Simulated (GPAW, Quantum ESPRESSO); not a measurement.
The Pd L₃ edge of atom 1 in LiPd (P-6m2), with 6 Li at 2.61 Å and 6 Pd at 2.77 Å (anticuboctahedral, as in hcp, site symmetry -6m2), was computed in 2 ways: excited-electron core hole (neutral cell) and no core hole. Program and functional: GPAW, LDA, Gaussian full width 2.25 eV up to 4 eV, rising linearly to 3.5 eV at 25 eV; cells of 2 and 16 atoms (the run without a hole in the smaller).

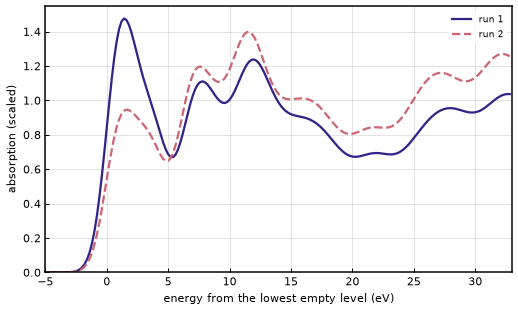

Each run is counted from its own lowest empty level or Fermi level and scaled to a mean of 1 over its first 20 eV.

Question: Which run is which?

Run 1: no core hole (area from −2 to 6 eV 7.0, main maxima 1.4 eV (1.48), 7.8 eV (1.11), 12.0 eV (1.24) and 28.0 eV (0.95)). Run 2: excited-electron core hole (neutral cell) (area from −2 to 6 eV 5.2, main maxima 1.6 eV (0.95), 7.6 eV (1.20), 11.6 eV (1.40) and 27.2 eV (1.16)). With each curve scaled to its own mean, the area from −2 to 6 eV with the hole is 5.2 against 7.0, and the centre of weight from −1 to 20 eV moves by +0.9 eV (first and strongest maxima below 20 eV: 1.4 eV (1.48), 7.8 eV (1.11) and 12.0 eV (1.24) without the hole, 1.6 eV (0.95), 7.6 eV (1.20) and 11.6 eV (1.40) with it): the near-edge weight falls against the higher-lying part.

Wall times of the underlying runs (GPAW, LDA, LiPd, cutoff 500 eV), all on 4 MPI ranks of Arm Neoverse V2, shared host:

| run | atoms | k-mesh | spectrum's k-mesh | empty bands | core hole | wall time |
| --- | --- | --- | --- | --- | --- | --- |
| SCF | 2 | 10×10×6 | – | – | – | 6.3 s |
| core-level spectrum | 2 | 14×14×8 | 13×13×8 | 25 | – | 28 s |
| core-level spectrum | 16 | 5×5×5 | 6×6×6 | 173 | XCH | 15 min |

[Hosts, paths, dates, database ids (printed as entryN), source tags and the programs' standing remarks are cut or masked in the printed files.]

[Lists of maxima count a maximum above −3 eV only where it reaches 4 % of the highest in the window and stands out from its surroundings by 2 % of it (1.5 % where it reaches 55 %); shoulders and weaker maxima are passed over, and of the rest the first, up to two pre-edge ones and the few strongest are named.]

[This study's Quantum ESPRESSO runs used version 7.5.]
